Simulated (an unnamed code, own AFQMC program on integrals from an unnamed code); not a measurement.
# BNH₄ (singlet): quantum Monte Carlo beside coupled cluster at scale of all distances = 2.366, 6-31G, part 2 of 2

unnamed code, Gaussian basis, and an in-house AFQMC program on its integrals; all values are calculated; 6-31G, frozen cores.

### Step 14. CCSDT(Q) on UHF

in.yaml

```yaml
crystal:
  periodic: [false, false, false]
  atoms:
    - {symbol: B, position_ang: [0.000000, 0.000000, 1.815090]}
    - {symbol: N, position_ang: [0.000000, 0.000000, -1.461749]}
    - {symbol: H, position_ang: [0.000000, 2.476975, 3.188351]}
    - {symbol: H, position_ang: [0.000000, -2.476975, 3.188351]}
    - {symbol: H, position_ang: [0.000000, 1.990636, -2.766028]}
    - {symbol: H, position_ang: [0.000000, -1.990636, -2.766028]}
basis:
  gaussian: {orbitals: 6-31G}
magnetization: {spin_polarized: true, initial_magnetization: 0}
correlation: {method: ccsdt_q, electrons: outside_noble_gas}
```

Started as:

```console
> dft run in.yaml --threads 1 --pin off --events-out ev --progress --plain --max-ram 1382MiB
```

Standard output, shortened:

```text
Functional definition: HF
  name "HF"
  cite "Fock, Z. Phys. 61, 126 (1930) doi:10.1007/BF01340294"
  parent pbe
[...]
584 factors; integrals over basis functions are off by at most 8.9e-8 eV
[...]
mean field -2201.42249887 eV, -80.9007846558 hartree, gradient 1.0e-6 eV, S^2 3.837547; 38 other end points of the search recorded, 0 dependent functions left out
determinant -2201.42249887 eV, -80.9007846558 hartree, with singles and doubles -2203.68746710 eV, -80.9840207031 hartree
determinant -2201.37804710 eV, -80.8991510835 hartree, with singles and doubles -2203.61150597 eV, -80.9812291830 hartree
determinant -2201.26886550 eV, -80.8951387333 hartree, with singles and doubles -2203.42771405 eV, -80.9744749544 hartree
determinant -2201.22405230 eV, -80.8934918789 hartree, with singles and doubles -2203.42503819 eV, -80.9743766184 hartree
[...]
determinant -2201.37804710 eV, -80.8991510835 hartree, with singles and doubles -2203.78849764 eV, -80.9877335067 hartree
determinant -2201.26886550 eV, -80.8951387333 hartree, with singles and doubles -2203.47433919 eV, -80.9761883966 hartree
determinant -2201.22405230 eV, -80.8934918789 hartree, with singles and doubles -2203.54945612 eV, -80.9789488931 hartree
determinant -2199.40920108 eV, -80.8267973266 hartree, with singles and doubles -2203.74605808 eV, -80.9861738819 hartree
2 core orbitals not correlated: weight in the atoms' cores, before any rotation towards them, 1.000 or more for the frozen orbitals, at most 0.000 for the correlated occupied ones
reference -2201.42249887 eV, -80.9007846558 hartree; 6, 6 occupied and 18, 18 virtual orbitals, 584 factors
second order -1.43849115 eV of doubles, -0.00000000 eV of singles
cycle   1  -1.87031555 eV  change   -4.3e-1 eV  update   7.1e-2
[...]
cycle  76  -2.62338497 eV  change   -1.4e-7 eV  update   2.3e-7
perturbative correction -0.00875450 eV, -0.0003217219 hartree
Total energy: -2204.05463835 eV, -80.9975139974 hartree
```

Run time: 31 s. Hardware: 1 thread of Intel Xeon Platinum 8488C (Sapphire Rapids), shared host.

From the report: ⟨S²⟩ of the determinant 3.838 (pure singlet: 0.00); correlation -2.6321 eV; T1 0.073; largest double amplitude 0.34. The determinant is far from a pure spin state, so its energy mixes those of several spin states (harmless only where they are near-degenerate, as at dissociation).

### Step 15. Phaseless AFQMC, CISD trial on UHF

It reads the integrals that the CCSD(T) run on this determinant wrote.

Started as:

```console
> afqmc ham --method phaseless --trial cisd --walkers 70 --populations 1 --least-time 40 --time-step 0.005 --steps-per-block 50 --equilibration-blocks 40 --max-blocks 300 --target-error 0.00084 --factor-cut 1e-05 --start spin_pure --seed 7981 --release-times 0.24,0.51,0.99,1.62,2.4 --release-step 0.03 --release-every 4 --taylor-order 6
```

Standard output:

```text
orbitals 24  electrons 6 6  factors 124 of 386
reference energy -80.90078145 Eh
CCSD correlation -0.08979625 Eh in 52 cycles, weight of the determinant in the CISD state 0.6659
energy of the start -80.946058 Eh
 block  time / (1/Eh)  mean weight  energy / Eh
     1     0.250  1.0006  -80.961294
     2     0.500  0.9993  -80.970888
     3     0.750  0.9993  -80.975659
     4     1.000  0.9998  -80.982893
     5     1.250  0.9994  -80.985543
     6     1.500  1.0011  -80.987290
     7     1.750  0.9999  -80.991753
     8     2.000  0.9996  -80.988016
     9     2.250  0.9992  -80.993689
    10     2.500  0.9997  -80.992256
    11     2.750  1.0012  -80.992599
    16     4.000  0.9989  -80.997781
    21     5.250  1.0001  -80.993138
    26     6.500  0.9985  -80.993536
    31     7.750  1.0005  -80.990841
    36     9.000  1.0017  -80.997823
    41    10.250  0.9995  -80.991591
    46    11.500  1.0011  -81.000653
    51    12.750  0.9985  -80.990320
    56    14.000  1.0014  -80.991937
    61    15.250  0.9992  -80.990255
    66    16.500  1.0000  -80.997505
    71    17.750  0.9992  -80.991924
    76    19.000  1.0004  -80.999696
    81    20.250  1.0004  -80.998673
    86    21.500  1.0002  -80.991198
    91    22.750  1.0007  -80.999921
    96    24.000  0.9991  -81.000457
   101    25.250  0.9995  -80.990572
   106    26.500  0.9992  -80.993393
   111    27.750  1.0128  -80.990077
   116    29.000  1.0011  -80.999857
   121    30.250  1.0002  -81.002000
   126    31.500  1.0011  -80.993401
   131    32.750  1.0000  -80.995602
   136    34.000  1.0000  -80.995465
   141    35.250  0.9998  -80.995517
   146    36.500  1.0007  -80.994717
   151    37.750  0.9989  -80.986788
   156    39.000  0.9995  -80.990214
   161    40.250  1.0009  -81.002336
   166    41.500  0.9996  -80.998575
   171    42.750  1.0016  -80.996718
   176    44.000  1.0013  -80.986711
   181    45.250  1.0015  -80.996781
   186    46.500  0.9993  -80.997127
   191    47.750  1.0005  -80.996293
   196    49.000  0.9960  -80.998229
blocks merged  error / Eh  count
     1  0.000379  160
     2  0.000457  80
     4  0.000567  40
     8  0.000573  20
    16  0.000576  10
released: time / (1/Eh)  energy / Eh  error  mean overlap
  0.24  -80.995519  0.000831  1.0040
  0.51  -80.996572  0.000947  1.0031
  0.99  -80.998089  0.001159  1.0152
  1.62  -80.997966  0.001469  1.0256
  2.40  -80.999670  0.001928  1.0325
energy -80.995704 +/- 0.000573 Eh
```

Energy -2204.0054 ± 0.0156 eV. Caveats: constraint bias not in the error.

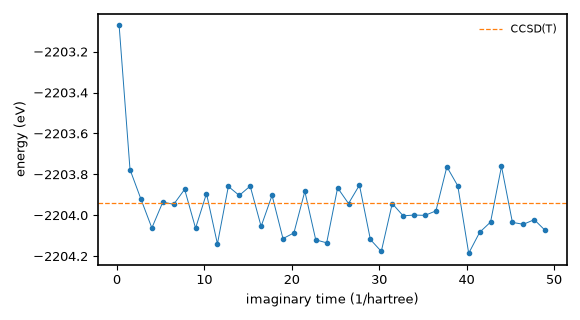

Block energies along the walk.

### Step 16. Free-projection AFQMC, CISD trial on UHF (settings varied)

It reads the integrals that the CCSD(T) run on this determinant wrote.

Started as:

```console
> afqmc ham --method free --trial cisd --walkers 20 --time-step 0.05 --max-blocks 30 --target-error 0.00168 --factor-cut 1e-06 --seed 8727 --times 0,2,5,8,12 --taylor-order 10
```

Standard output:

```text
orbitals 24  electrons 6 6  factors 139 of 386
reference energy -80.90078145 Eh
CCSD correlation -0.08979610 Eh in 51 cycles, weight of the determinant in the CISD state 0.6659
repeat  energy at the last time / Eh  error
    10  -80.992759  0.011836
    20  -80.999056  0.005417
    30  -80.990814  0.002837
time / (1/Eh)  energy / Eh  error  mean overlap
  0.00  -80.989361  0.000474  1.4677
  2.00  -80.992894  0.001015  1.5216
  5.00  -80.993103  0.001987  1.5591
  8.00  -80.992934  0.005920  1.4334
 12.00  -80.990814  0.002837  2.1091
energy -80.990814 +/- 0.002837 Eh
```

Energy -2203.8723 ± 0.0772 eV. The run doesn't count as converged. Caveats: remainder of the start not in the error; start is not spin pure; phase noise grows fast; error above the target.

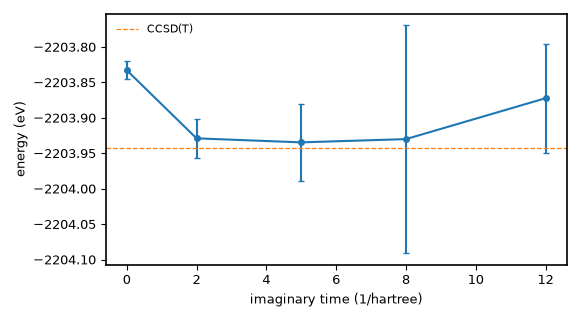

Energy against projection time, with error bars.

### Step 17. AFQMC on the ladder

On the UHF determinant, counted from CCSDT(Q) (a yardstick, not exact):

| level | energy (eV) | from CCSDT(Q) (kJ/mol) | statistical error (kJ/mol) |
| --- | --- | --- | --- |
| HF | -2201.4224 | +254.0 |  |
| MP2 | -2202.8609 | +115.2 |  |
| CCSD | -2203.8659 | +18.2 |  |
| CCSD(T) | -2203.9420 | +10.9 |  |
| CCSDT(Q) | -2204.0546 | 0.0 |  |
| Phaseless AFQMC, CISD trial, step 0.005, 70 walkers | -2204.0054 | +4.8 | 1.5 |

The functionals' totals stand on their own zeros and serve differences with other points: PBE -2207.891 eV; r2SCAN -2210.081 eV; PBE0 -2208.343 eV; B3LYP -2211.567 eV; wB97M-V -2209.516 eV; B2PLYP -2208.382 eV.

### Step 18. Outcome

The summary covers parts 1 to 2.

```
                                        quantity              value
                    CCSD(T) on UHF from CCSDT(Q)       +10.9 kJ/mol
Phaseless AFQMC, CISD trial on UHF from CCSDT(Q)  +4.8 ± 1.5 kJ/mol
```

**Reading.** On UHF the phaseless walk with the CISD trial lies +4.8 kJ/mol from CCSDT(Q), 3 times its error bar. Error bars are statistical and leave out the constraint, the time step and what remains of the start.
